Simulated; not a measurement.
**TiB (F-43m): test of the smearing width from a Python script**

How much does the smearing width move the energy of TiB (F-43m)? A script is to give a test of the smearing width; the system is TiB (F-43m).

All numbers are computed with an electronic-structure code, driven from Python. Level of theory: DFT PBE, plane waves, PAW.

## (1) The system

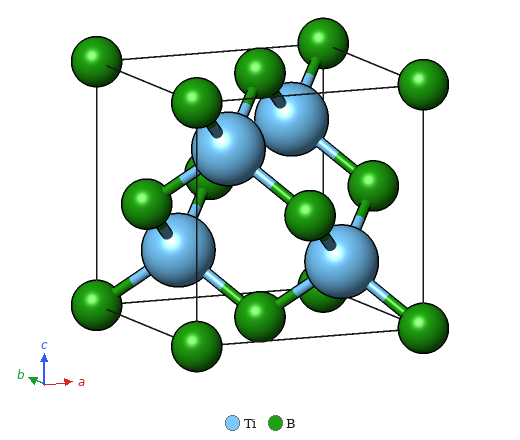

The starting structure, viewed slightly off an axis; titanium blue, boron green. The cell is the conventional one. Atoms on cell faces are repeated.

The script holds or builds the structure itself.

## (2) Script

Input file smear_tib.py:

```python
"""How the energy of TiB depends on the smearing."""

import dft as az
from ase import Atoms
import matplotlib.pyplot as plt


def main() -> None:
    atoms = Atoms(
        ["Ti", "B"],
        scaled_positions=[
            (0.25, 0.25, 0.25),
            (0.0, 0.0, 0.0),
        ],
        cell=[
            (0.0, 2.101, 2.101),
            (2.101, 0.0, 2.101),
            (2.101, 2.101, 0.0),
        ],
        pbc=True,
    )
    structure = az.Crystal.from_ase(atoms)

    base = (
        structure.calculation()
        .functional("PBE")
        .basis(420)
        .kpoints(10, center="gamma")
        .stress()
    )

    rows = []
    for value in [0.5, 0.3, 0.2, 0.1]:
        summary = base.occupations("methfessel_paxton", width=value).run(threads=1, backend="cpu").report
        rows.append((value, summary["free_energy_ev"] / len(summary["lattice"]["sites"]), summary["n_iterations"], sum(summary["stress_gpa"][i][i] for i in range(3)) / 3, summary["n_kpoints"]))

    print("  width (eV)   F/atom (eV)    iterations       P (GPa)      k-points")
    for row in rows:
        print(f"{str(row[0]):>12s}  {row[1]:12.5f}  {row[2]:12d}  {row[3]:12.3f}  {row[4]:12d}")

    # differences from the last row
    for row in rows[:-1]:
        shift = 1000 * (row[1] - rows[-1][1])
        print(f"{row[0]}: {shift:+.2f} meV/atom" + ("  (within 2 meV)" if abs(shift) < 2 else ""))
    plt.figure(figsize=(4.5, 3))
    plt.plot([str(row[0]) for row in rows], [1000 * (row[1] - rows[-1][1]) for row in rows], "o-")
    plt.xlabel("width (eV)")
    plt.ylabel("F - F(last) (meV/atom)")
    plt.tight_layout()
    plt.savefig("smear.png", dpi=100)


if __name__ == "__main__":
    main()
```

## (3) What the engine is handed

The package turns the script's settings into the engine's input (first run):

```yaml
crystal:
  lattice:
    - [0.0, 2.101, 2.101]
    - [2.101, 0.0, 2.101]
    - [2.101, 2.101, 0.0]
  atoms:
    - { symbol: Ti, position: [0.25, 0.25, 0.25] }
    - { symbol: B, position: [0.0, 0.0, 0.0] }
basis:
  ecutwfc: 420.0
kpoints:
  mp_grid:
    grid: [10, 10, 10]
    shift: [0.0, 0.0, 0.0]
hamiltonian:
  xc: pbe
scf:
  occupations:
    method: methfessel_paxton
    width: 0.5
output:
  stress: true
```

## (4) Launch

Launch:

```console
python smear_tib.py
```

Log:

```text
  width (eV)   F/atom (eV)    iterations       P (GPa)      k-points
         0.5   -1325.53567             5       119.982            47
         0.3   -1325.53644             5       119.950            47
         0.2   -1325.53759             5       119.916            47
         0.1   -1325.53877             5       119.919            47
0.5: +3.10 meV/atom
0.3: +2.33 meV/atom
0.2: +1.18 meV/atom  (within 2 meV)
```

Wall time 2.8 s (1 thread of Intel Xeon 6975P-C (Granite Rapids), shared host); peak memory 0.41 GiB.

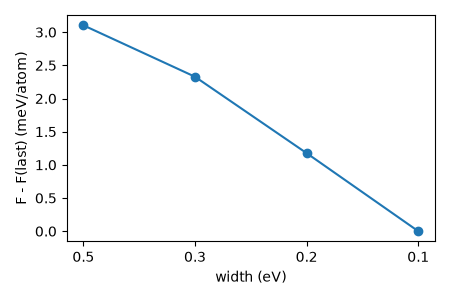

The script's own figure, smear.png.

## (5) What changed from run to run

The engine's inputs for the other runs:

Run 2, against run 1:

```diff
@@ -20 +20 @@
-    width: 0.5
+    width: 0.3
```

Run 3, against run 1:

```diff
@@ -20 +20 @@
-    width: 0.5
+    width: 0.2
```

Run 4, against run 1:

```diff
@@ -20 +20 @@
-    width: 0.5
+    width: 0.1
```

Lines on the test bed's own set-up are left out of the output.

## (6) What each run gave

From the records of these 4 runs:

```tsv
run	width (eV)	energy from run 4 (meV/atom)	the same at zero width (meV/atom)	pressure (GPa)	SCF cycles	CPU time (s)
1	0.5	3.10	2.93	119.98	5	0.53
2	0.3	2.33	1.88	119.95	5	0.44
3	0.2	1.18	0.58	119.92	5	0.5
4	0.1	0.00	0.00	119.92	5	0.44
```

Energies are free energies F = E - TS of the smeared occupations. 

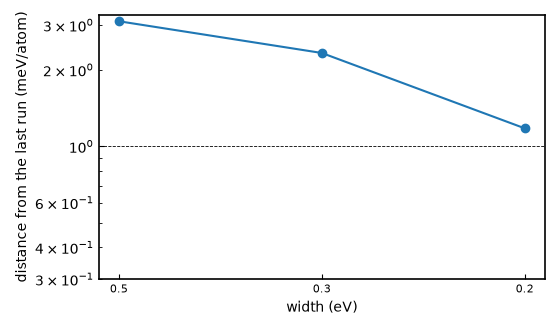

How far each run lies from the last one; the dashed line marks 1 meV/atom.

## (7) What came out

| quantity | value |
| --- | --- |
| runs compared | 4 |
| last run but one, from the last | +1.18 meV/atom |
| within 5 meV/atom of the last run from | 0.5 |

In words: Going from 0.1 to 0.5 eV changes F by +3.1 meV an atom. This scheme is built to cancel the term in the square of the width, so the shifts stay small and are partly the mesh's error. The pressure moves from 119.92 to 119.98 GPa. Reading the output:
- The mesh is modest for a metal, so energies can be off by several to tens of meV an atom and pressures by half a GPa or more; differences at equal mesh fare better.
- The narrowest width needs the finest mesh, so the last row is no converged reference.
- Pressure is positive in compression.
- At these settings the cell as given stands under about 120 GPa, so it isn't at this functional's equilibrium volume.
